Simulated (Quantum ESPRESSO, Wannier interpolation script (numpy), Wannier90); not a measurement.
# CoO: Hall response at cheaper and tighter settings, part 3 of 3

Aim: repeat the whole chain for CoO with tighter settings, and see what each step buys.

Quantum ESPRESSO and Wannier90; PBE, plane waves, spinors with spin–orbit coupling; Wannier interpolation.

So far. Step 10 (The state with spin–orbit coupling, Quantum ESPRESSO): Against the run before, the free energy moves by -15 meV an atom.

### Step 12. Berry-phase sums

Level of this step: Wannier interpolation of PBE plane-wave DFT on spinors with spin-orbit coupling, PseudoDojo norm-conserving fully relativistic potentials; rigid bands, intrinsic parts; majority spin along the axis (Wannier interpolation script (numpy)).

The same sums are made on Wannier90's model.

Contents of berry.in:

```
seed = w
model = wannier90
reduce_mesh = true
fermi_energy = 14.34663
temperature = 200
threads = 4
electrons = 15
moments = -0.000 -0.000 2.513  -0.000 -0.000 0.343
meshes = 40 40 40  88 88 88  136 136 136
outer_window = -6.16 35.86
frozen_window = -6.16 15.74
broadening = 0.05
plane = -0.5 -0.0 -0.5  1 0 0  0 0 1
plane_points = 61
node_window = 0.2
node_mesh = 14
```

Run with:

```console
$ python berry.py berry.in
```

Output:

```text
Wannier interpolation of Berry-phase quantities

 bands 32, functions 20, k-points 512 (8 8 8), neighbours 12
 states in the outer window: 26 to 31; frozen: 16 to 19
 subspace: Omega_I = 11.9210 A^2 [...]; least singular value of the projections 3.44e-01; [...]; share on the trial orbitals 0.9916
 total spread 14.9793 A^2
   n      centre (A)                     spread (A^2)
   1    0.0000    0.0000    0.0000     1.9896
   2    0.0000    0.0000    0.0000     2.0560
   3    0.0000    0.0000    0.0000     0.4489
   4    0.0000    0.0000    0.0000     0.4841
   5    0.0000    0.0000    0.0000     0.4929
   6    0.0000    0.0000    0.0000     0.5518
[...]
sums are averaged over 16 operations of the point group (8 with time reversal)
 Fermi level of the model for 15 electrons at 200 K: 14.3501 eV (+3 meV from the typed one)
 model ready after 10 s

 anomalous Hall conductivity at the Fermi level (S/cm)
   mesh            T = 0: yz          zx          xy    |  T: yz          zx          xy       seconds   points summed
   40   40   40          0.0         0.0      -881.7  |         0.0         0.0      -821.3      12.3     64000
   88   88   88          0.0         0.0      -882.3  |         0.0         0.0      -821.1      12.2     64512
  136  136  136          0.0         0.0      -884.2  |         0.0         0.0      -821.6      38.7    207360
 mesh 40 40 40: spin Hall z:xy x:yz y:zx    -414.2      30.3      24.6; orbital    -977.4   -1074.9   -1066.3; Nernst   0.000   0.000   2.445
 mesh 88 88 88: spin Hall z:xy x:yz y:zx    -414.2      30.3      24.6; orbital    -978.0   -1074.8   -1066.6; Nernst   0.000   0.000   2.450
 mesh 136 136 136: spin Hall z:xy x:yz y:zx    -414.4      30.4      24.6; orbital    -977.5   -1074.9   -1066.6; Nernst   0.000   0.000   2.434
 largest part removed by the averaging on the shifted mesh 40 40 40 (noise of model and mesh): ahc 1, shc 0, ohc 1

 at the Fermi level, T = 200 K: states below 15.000, density of states 3.383 /eV a cell
 anomalous Nernst conductivity yz zx xy (A/(m K)):     0.000     0.000     2.434
 plasma energies xx yy zz (eV):    2.219    2.219    2.387
 spin moment of the model (muB):    0.000    0.000    2.985
 orbital moment about the atoms (muB):   0.0000   0.0000   0.2087
 spin Hall conductivity ((hbar/e) S/cm); rows current, columns field
   x         0.0        0.0        0.0
             0.0        0.0       30.4
             0.0      -24.6        0.0
   y         0.0        0.0      -30.4
             0.0        0.0        0.0
            24.6        0.0        0.0
   z         0.0     -414.4        0.0
           414.4        0.0        0.0
             0.0        0.0        0.0
 orbital (atom-centred) Hall conductivity ((hbar/e) S/cm); rows current, columns field
   x         0.0        0.0        0.0
             0.0        0.0    -1074.9
             0.0     1066.6        0.0
   y         0.0        0.0     1074.9
             0.0        0.0        0.0
         -1066.6        0.0        0.0
   z         0.0     -977.5        0.0
           977.5        0.0        0.0
             0.0        0.0        0.0
[...]
curvature map on 61 x 61 points: largest |Omega| x y z (A^2)      101.8      101.8       94.3

 touching points of neighbouring bands within 0.2 eV: 28 found (9 s; the search isn't exhaustive)
    k (fractional)              lower band  E-EF (eV)  Chern number
   0.0012  -0.0012   0.2163       15      -0.145 line or unresolved
   0.0042  -0.0042   0.2137       15      -0.156 line or unresolved
   0.1170   0.1170   0.3830       15       0.105 line or unresolved
  -0.1170  -0.1170  -0.3830       15       0.105 line or unresolved
  -0.3830  -0.3830  -0.1170       15       0.105 line or unresolved
   0.0074  -0.0074  -0.2081       15      -0.181 line or unresolved
   0.3830   0.3830   0.1170       15       0.105 line or unresolved
  -0.2158   0.2158  -0.0020       15      -0.147 line or unresolved
   0.2158  -0.2158  -0.0020       15      -0.147 line or unresolved
  -0.2275   0.2275  -0.2538       15      -0.040 line or unresolved
   0.2275  -0.2275  -0.2538       15      -0.040 line or unresolved
  -0.1551   0.1551  -0.2571       15      -0.042 line or unresolved
   0.1551  -0.1551  -0.2571       15      -0.042 line or unresolved
  -0.1326   0.1326   0.2384       15      -0.098 line or unresolved
   0.1326  -0.1326   0.2384       15      -0.098 line or unresolved
   0.2165  -0.2165  -0.0003       15      -0.144 line or unresolved
  -0.2165   0.2165  -0.0003       15      -0.144 line or unresolved
   0.2612  -0.2612   0.1642       15      -0.032 line or unresolved
  -0.2612   0.2612   0.1642       15      -0.032 line or unresolved
  -0.2641   0.2641  -0.1750       15      -0.026 line or unresolved
   0.2641  -0.2641  -0.1750       15      -0.026 line or unresolved
  -0.1561   0.1561   0.2576       15      -0.040 line or unresolved
   0.1561  -0.1561   0.2576       15      -0.040 line or unresolved
   0.0250   0.0249  -0.0249       17       0.055 line or unresolved
  -0.2308   0.2308   0.2517       15      -0.041 line or unresolved
   0.2308  -0.2308   0.2517       15      -0.041 line or unresolved
  -0.1477   0.1477  -0.2523       15      -0.055 line or unresolved
   0.1477  -0.1477  -0.2523       15      -0.055 line or unresolved

 done after 87 s
```

It took 87 s on 4 threads of Arm Neoverse V2, shared host; peak memory 0.56 GiB; 4.9 min of CPU time.

The model follows the run's bands within 1.39 eV of the Fermi energy to 4.5 meV r.m.s. and 26 meV at worst, inside the 50 and 400 meV that were set as limits.

On the meshes from coarse to fine the Hall conductivity along the spin axis at 200 K reads -821, -821 and -822 S/cm. The last step changes it by under 1 %, so at the Fermi energy the sum has settled for this model.

On the meshes from coarse to fine the spin Hall component z:xy at 200 K reads -414, -414 and -414 (hbar/e) S/cm. The last step changes it by under 1 %, so at the Fermi energy the sum has settled for this model.

### Step 13. Side by side

| run | Hall conductivity along the spin axis (S/cm) | spin Hall conductivity ((hbar/e) S/cm) | miss along the path near the Fermi energy, r.m.s. (eV) |
| --- | --- | --- | --- |
| 979.6 eV, SCF 8×8×8, Wannier 5×5×5 | -825 | -418 | 0.0175 |
| 1115.7 eV, SCF 10×10×10, Wannier 6×6×6 | -823 | -415 | 0.0086 |
| 1306.1 eV, SCF 12×12×12, Wannier 8×8×8 | -822 | -414 | 0.0045 |

The runs together. The anomalous Hall conductivity by shift of the Fermi energy, zero at the neutral filling:

| shift of the Fermi energy (eV) | 979.6 eV, SCF 8×8×8, Wannier 5×5×5 (S/cm) | 1115.7 eV, SCF 10×10×10, Wannier 6×6×6 (S/cm) | 1306.1 eV, SCF 12×12×12, Wannier 8×8×8 (S/cm) |
| --- | --- | --- | --- |
| -1.50 | 5.4 | 4 | -0.3 |
| -1.25 | 1.9 | -10.2 | -4.4 |
| -1.00 | 59.6 | 66.5 | 66.2 |
| -0.75 | -16.4 | -24.9 | -27 |
| -0.50 | 28.7 | 14.7 | 15.6 |
| -0.25 | 84.8 | 108 | 61.8 |
| 0.00 | -825 | -823 | -822 |
| 0.25 | 15.5 | 13.9 | 30.6 |
| 0.50 | 33.5 | 29.6 | 28 |
| 0.75 | 41.4 | 43 | 41.6 |
| 1.00 | 83.1 | 80.8 | 78 |
| 1.25 | 39.9 | 58.3 | 56.9 |
| 1.50 | 24.5 | 36 | 25 |

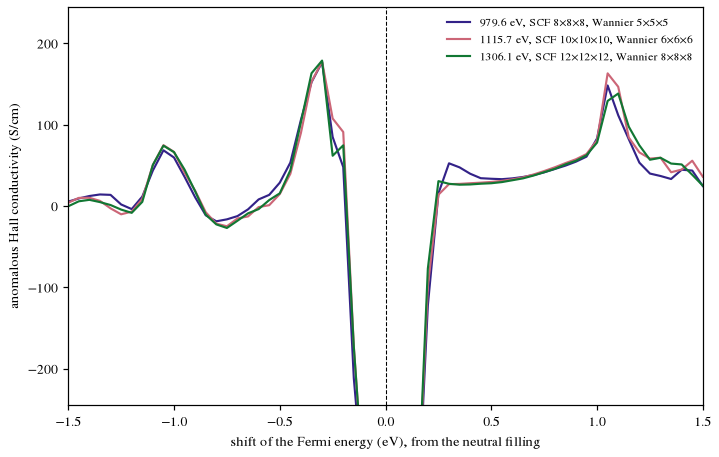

Anomalous Hall conductivity against shift of the Fermi energy.

### Step 14. Results

```yaml
hall_conductivity_along_the_spin_axis_979p6_ev_scf_8x8x8_wannier_5x5x5: -825 S/cm
hall_conductivity_along_the_spin_axis_1115p7_ev_scf_10x10x10_wannier_6x6x6: -823 S/cm
hall_conductivity_along_the_spin_axis_1306p1_ev_scf_12x12x12_wannier_8x8x8: -822 S/cm
```

What this shows: From the first to the last of the runs compared the Hall conductivity along the spin axis goes from -825 to -822 S/cm; the last two runs agree within 1 %. The spin Hall value goes -418 → -415 → -414. The net moment goes 2.96 → 2.97 → 2.97 μB, and the miss along the path 18 → 8.6 → 4.5 meV. Only the intrinsic part is computed; wherever there are carriers, scattering adds side-jump and skew parts of either sign. The typed magnetic state was kept; it was not shown to be the lowest, and a real sample may order otherwise. Without a Hubbard U, semilocal functionals describe the d shells of such compounds poorly.

[Logs and program files are shortened in this print: banners, set-up blocks, solver, clock and traceback lines can be left out without a mark of their own.]

[Logs are printed without paths, hosts, clocks, repeated set-up lines and the standing remarks that a program may print on its own settings, such as how far it seeks lower states.]

[Hosts, paths, dates, database ids (printed as entryN), source tags and the programs' standing remarks are cut or masked in the printed files.]

[Where a cell is said to come from a database of computed structures, the database is the Materials Project.]

[Lattice constants of own cells that a recipe calls measured were typed without a cited source.]

[This study's Quantum ESPRESSO runs used version 7.5.]
